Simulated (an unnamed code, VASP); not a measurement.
## K2Te in two plane-wave programs

One calculation is typed for both programs; each brings its own data sets and cutoff. How far apart do they land? The cell comes out of the VASP series on this material, whose earlier steps may have relaxed, scaled or displaced it; both programs get it as it stands.

Calculated with the unnamed code; plane waves, with VASP 6.6.1 beside it; zone-centre phonons at LDA.

### 1. The structure

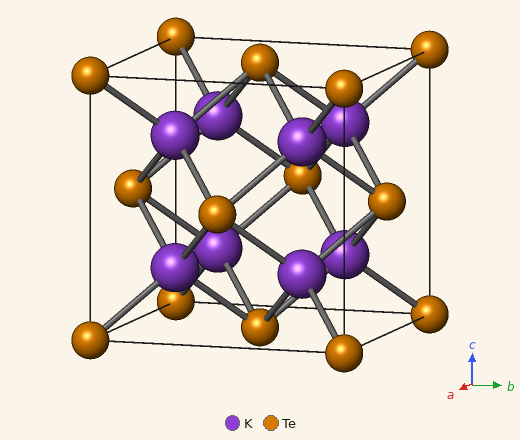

The starting structure, seen slightly off an axis (potassium purple, tellurium orange). This picture shows the conventional cell, with its axes. Some periodic images of atoms are drawn too.

Structure file:

```cif
data_structure
_symmetry_space_group_name_H-M 'Fm-3m'
_symmetry_Int_Tables_number 225
_cell_length_a 8.1520
_cell_length_b 8.1520
_cell_length_c 8.1520
_cell_angle_alpha 90.000
_cell_angle_beta 90.000
_cell_angle_gamma 90.000
_cell_volume 541.74
loop_
_atom_site_label
_atom_site_type_symbol
_atom_site_symmetry_multiplicity
_atom_site_Wyckoff_symbol
_atom_site_fract_x
_atom_site_fract_y
_atom_site_fract_z
_atom_site_occupancy
K1 K 8 c 0.25000 0.75000 0.75000 1
Te1 Te 4 a 0.00000 0.00000 0.00000 1
```

### 2. The unnamed code: zone-centre phonons, LDA

The unnamed code runs on its default PAW (the set named soft_2) files.

Second derivatives magnify differences that forces hide, and they need a tight electronic threshold.

Contents of input.yaml:

```yaml
crystal:
  lattice:
    - [0.0, 4.076, 4.076]
    - [4.076, 0.0, 4.076]
    - [4.076, 4.076, 0.0]
  atoms:
    - { symbol: K, position: [0.25, 0.25, 0.25] }
    - { symbol: K, position: [0.75, 0.75, 0.75] }
    - { symbol: Te, position: [0.0, 0.0, 0.0] }
hamiltonian:
  xc: lda
  pseudopotentials: { kind: paw }
kpoints:
  mp_grid: { grid: [8, 8, 8] }
scf:
  occupations: { method: fixed }
phonons:
  method: dfpt
  qpoints: [[0, 0, 0]]
  dielectric: true
  rigid_motions: translations
```

The run is started by

```console
> dft run input.yaml --threads 4 --pin off --max-ram 9216MiB --backend cpu --events-out ev --progress --plain --runs-dir out
```

Numbers of over 12 decimals in the logs are rounded to 6 here.

Output:

```text
Engine: dft, x86_64-unknown-linux-gnu
Pseudopotentials: kind: paw
Pseudopotential: K, paw, valence charge 9, recommended cutoff 420 eV (normal), K.paw
Pseudopotential: Te, paw, valence charge 16, recommended cutoff 420 eV (normal), Te.paw
Functional definition: SPW92
  exchange = slater_x
  correlation = pw_c
Crystal: 3 atoms, lattice volume = 135.436 Å³
Basis set: ecut = 420 eV, 2685 PW (Γ), exchange–correlation on 80×80×80 points (8 copies of the dense FFT grid, shifted against one another)
Bands: 21, of which v1, the nominal top of the filled ones, is band 17 counted from 1 (16 counted from 0)
Symmetry: 48 space group operations
k-points: 95 of 512 (irreducible under 4 space group operations, time reversal used)
Non-local potential: K, projectors of the file, l = 0: 3, l = 1: 2, l = 2: 2
Non-local potential: Te, projectors of the file, l = 0: 2, l = 1: 2, l = 2: 2, l = 3: 2
PAW form: soft (Blöchl's): semilocal exchange-correlation on the pseudo side does not see the compensation charge
PAW frozen core: K, regenerated for the run's functional, and the local potential with it (the file was generated under x = pbe(κ = 0.804, μ = 0.219515), c = pbe(β = 0.066725))
PAW frozen core: Te, regenerated for the run's functional, and the local potential with it (the file was generated under x = pbe(κ = 0.804, μ = 0.219515), c = pbe(β = 0.066725))
PAW one-centre angular grid: K, 110 points (default); XC on 64 Gauss nodes
PAW one-centre angular grid: Te, 590 points (default); XC on 64 Gauss nodes
Initial density: superposition of atomic densities (neutral atoms: chi_scale 0, normalization atom), corrected by the library's trained network
Initial wavefunctions: pseudopotential atomic-orbital guess
Functional: x = slater, c = lda
SCF iter   1: F=—  HF=-9822.790268 eV  |F-HF|=—  |Δ(HF+E_count)|=         —  Δρ=4.30e-3  dr2=1.21e-2  ethr=1.77e-3  ⟨swp⟩=5.3  Hψ=8851  notcnv=0  defer=175
preconditioner: auto → none  [insulator: Δε(μ)=1.956 eV  Ē_g=13.224 eV  n_scr=14 (ndim 8)  ℏωp=14.3 eV  f_vac=0.194  ε∞_Penn≈2.2]
SCF iter   2: F=—  HF=-9822.787075 eV  |F-HF|=—  |Δ(HF+E_count)|=   3.19e-3  Δρ=2.08e-3  dr2=2.30e-3  ethr=3.55e-5  ⟨swp⟩=2.3  Hψ=3481  notcnv=0  defer=183
SCF iter   3: F=—  HF=-9822.786726 eV  |F-HF|=—  |Δ(HF+E_count)|=   3.49e-4  Δρ=2.21e-4  dr2=1.40e-4  ethr=6.75e-6  ⟨swp⟩=2.5  Hψ=2803  notcnv=0  defer=183
SCF iter   4: F=—  HF=-9822.786694 eV  |F-HF|=—  |Δ(HF+E_count)|=   3.24e-5  Δρ=5.98e-5  dr2=9.42e-6  ethr=4.12e-7  ⟨swp⟩=2.0  Hψ=2426  notcnv=0  defer=169
SCF iter   5: F=—  HF=-9822.786691 eV  |F-HF|=—  |Δ(HF+E_count)|=   2.42e-6  Δρ=1.33e-5  dr2=1.42e-7  ethr=2.77e-8  ⟨swp⟩=2.1  Hψ=3562  notcnv=0  defer=36
SCF iter   6: F=—  HF=-9822.786691 eV  |F-HF|=—  |Δ(HF+E_count)|=   6.24e-8  Δρ=3.23e-6  dr2=6.40e-9  ethr=4.17e-10  ⟨swp⟩=2.0  Hψ=3576  notcnv=0  defer=11
SCF iter   7: F=—  HF=-9822.786691 eV  |F-HF|=—  |Δ(HF+E_count)|=   4.53e-9  Δρ=4.34e-7  dr2=1.67e-10  ethr=1.88e-11  ⟨swp⟩=3.0  Hψ=3584  notcnv=0  defer=11
SCF iter   8: F=-9822.786691 eV  HF=-9822.786691 eV  |F-HF|=1.82e-12  |Δ(HF+E_count)|=  6.91e-11  Δρ=4.17e-8  dr2=3.07e-12  ethr=1.00e-12  ⟨swp⟩=9.5  Hψ=13052  notcnv=0
SCF 1 converged in 8 iterations: F = -9822.786691 eV  dr2 = 3.07e-12
  greatest PAW one-centre occupation: 0.999 electrons in one spin orbital (limit 2), on the Te atom at site 2 (counted from 0), in its partial waves of l = 2
DFPT response loops at Γ: preconditioner auto → none (the input reference at scf.mixing.eps_inf says where Resta's filter doesn't serve); β = 0.50; Broyden in place of MSR1
── the response to a field inside a basis, on 8×8×8 k-points: an SCF that follows is theirs, and a resumed run solves both again ──
Bands: 18, of which v1, the nominal top of the filled ones, is band 17 counted from 1 (16 counted from 0)
k-points: 60 of 512 (irreducible under 12 space group operations)
Initial density: handed on by an earlier stage of this run
Initial wavefunctions: pseudopotential atomic-orbital guess (no wavefunctions were taken with the density)
Eigensolver: Dense (60 Hₖ)
SCF iter   1: F=—  HF=-9822.783614 eV  |F-HF|=—  |Δ(HF+E_count)|=         —  Δρ=5.23e-5  dr2=7.43e-7  ethr=1.00e-1
preconditioner: auto → none  [insulator: Δε(μ)=2.054 eV  Ē_g=12.076 eV  n_scr=14 (ndim 8)  ℏωp=14.3 eV  f_vac=0.183  ε∞_Penn≈2.4]
SCF iter   2: F=—  HF=-9822.783613 eV  |F-HF|=—  |Δ(HF+E_count)|=   2.36e-7  Δρ=2.47e-5  dr2=2.18e-7  ethr=2.18e-9
SCF iter   3: F=-9822.783613 eV  HF=-9822.783613 eV  |F-HF|=6.22e-8  |Δ(HF+E_count)|=   8.19e-8  Δρ=5.51e-6  dr2=7.38e-8  ethr=6.42e-10
SCF 1 converged in 3 iterations: F = -9822.783613 eV  dr2 = 7.38e-8
DFPT response loops at Γ: mixed as the last ones told, above
SCF converged after 8 iterations
Free energy (F): -9822.786691 eV
Harris-Foulkes:  -9822.786691 eV  (|F-HF|=1.82e-12)
Internal energy: -9822.786691 eV  (E = F + TS)
E sigma→0 (E₀):  -9822.786691 eV
Fermi energy:    2.292849 eV
--- Per-component energies (eV) ---
  E_band       = -553.814141
  E_kinetic    = 688.783376
  E_local      = -3101.839758  (includes V_loc(G=0)·N_el)
  E_nonlocal   = -273.350385
  E_hartree    = 1504.503566
  E_xc         = -389.423773
  E_vxc        = -431.479746  (∫ρ·V_xc dr)
  E_paw        = -5996.151545  (= ΣΔE_a)
  E_vpaw       = -444.934660  (= ΣTr[D̂ρ^β])
  E_aug_tail   = -0.000202  (compensation charges beyond the density's cutoff)
  E_ewald      = -2256.501632
  E_core_change = 1.193661  (= ΣΔE_core)
  E_smearing   = -0.000000  (= −TS)
  E_closure    = 0.000000  (closes the sum)
  Σ components = -9822.786691   (vs F -9822.786691, Δ=0.00e0)
--- Band table (eV; the first three rows and the last of 95) ---
  k-point 0: bands = [... 13 lower, -6.3443, 2.2343, 2.2343, 2.2343, 4.2555, 7.1467, 7.1467, 8.6829]
  k-point 1: bands = [... 13 lower, -6.3245, 2.0669, 2.2431, 2.2431, 4.5895, 7.1318, 7.1318, 8.4427]
  k-point 2: bands = [... 13 lower, -6.2772, 1.7900, 2.2641, 2.2641, 5.2701, 7.1221, 7.1221, 7.8189]
  k-point 94: bands = [... 13 lower, -6.1721, 1.8373, 1.8373, 2.2406, 5.5851, 7.1898, 7.1898, 7.7744]
--- Phonons (Γ-DFPT): 2 representative perturbations + reference, on 95 of 512 k-points (Σ response iterations 6) ---
  k mesh reduced under 4 symmetry operations, with k and −k counted as one. Each operation leaves every solved perturbation unchanged. A smaller set is not considered because the run solves the response to a homogeneous field
  ASR residual: 7.714e-5 → 0.000e0 eV/Å²; symmetrization residual: 8.219e-6 eV/Å²
  ASR residual per site (eV/Å²): 8.37e-6 8.37e-6 7.71e-5
  Γ frequencies (cm⁻¹): 0.00 0.00 0.00 96.50 96.50 96.50 104.03 104.03 104.03
  ε∞ (high-frequency dielectric tensor):
        3.591447    -0.000000    -0.000000
       -0.000000     3.591447    -0.000000
       -0.000000    -0.000000     3.591447
  ε⁰ (static dielectric tensor: ions relaxed, cell fixed):
        6.561324    -0.000000    -0.000000
       -0.000000     6.561324     0.000000
       -0.000000     0.000000     6.561324
  ε⁰ − ε∞ (ionic part):
        2.969877    -0.000000    -0.000000
       -0.000000     2.969877     0.000000
       -0.000000     0.000000     2.969877
  softest optical mode at Γ: 96.50 cm⁻¹; the repairs (sum rule, projections) moved no ω² at Γ by more than (0.82 cm⁻¹)²
  Born effective charges Z* (e; rows j = field, columns β = displacement):
    site 0:
         0.96052   -0.00000   -0.00000
        -0.00000    0.96052   -0.00000
         0.00000   -0.00000    0.96052
    site 1:
         0.96052    0.00000   -0.00000
         0.00000    0.96052    0.00000
        -0.00000   -0.00000    0.96052
    site 2:
        -1.92104   -0.00000    0.00000
        -0.00000   -1.92104   -0.00000
         0.00000    0.00000   -1.92104
  Z* charge neutrality: 2.579e-3 e pre-enforcement
  solved inside a basis spanned on kpoints, on 8×8×8 k-points, its susceptibility summed on 12×12×12: ε∞ is read to err by 8.1e-3, Z* by 1.8e-2 e (field_mesh: kpoints solves on kpoints); Z* is corrected for what the basis lacks
  optical modes at Γ without the LO–TO term, one row a degenerate level:
      ω (cm⁻¹)  modes    IR ((D/Å)²/amu)
         96.50      3             5.2681
        104.03      3             0.0000
  optical modes at Γ + LO–TO along q̂ = [1.0000, 0.0000, 0.0000]:
      ω (cm⁻¹)  modes    IR ((D/Å)²/amu)
         96.50      2             3.5121
        104.03      3             0.0000
        130.43      1             1.7560
  optical modes at Γ + LO–TO along q̂ = [0.0000, 1.0000, 0.0000]:
      ω (cm⁻¹)  modes    IR ((D/Å)²/amu)
         96.50      2             3.5121
        104.03      3             0.0000
        130.43      1             1.7560
  optical modes at Γ + LO–TO along q̂ = [0.0000, 0.0000, 1.0000]:
      ω (cm⁻¹)  modes    IR ((D/Å)²/amu)
         96.50      2             3.5121
        104.03      3             0.0000
        130.43      1             1.7560
--- Phonons (arbitrary-q DFPT): 1 explicit q-point ---
  q = [0, 0, 0] (of the zone-centre solve; hermiticity 9.42e-6, symmetrization 2.42e-7): 0.00 0.00 0.00 96.50 96.50 96.50 104.03 104.03 104.03
  sum rule: each row above includes the acoustic sum rule's correction from the zone centre's row sums; it moved no ω² by more than (0.41 cm⁻¹)²
```

The job ended after 33 s (4 threads of Intel Xeon 6975P-C (Granite Rapids), shared host; peak memory 1.4 GiB; 2 min of CPU time).

In the SCF lines HF is the Harris–Foulkes energy and dr2 the Hartree energy of the density residual, in eV; the loop may stop once dr2 is under the threshold and the program's other checks hold. Hψ counts applications of the Hamiltonian.

(Part 1 of 3 ends here.)

[Lines on the potential files, build, host, timing and source positions are cut from VASP's logs without a mark.]

[Logs are printed without paths, hosts, clocks, repeated set-up lines and the standing remarks that a program may print on its own settings, such as how far it seeks lower states.]

[Hosts, paths, dates, database ids (printed as entryN), source tags and the programs' standing remarks are cut or masked in the printed files.]
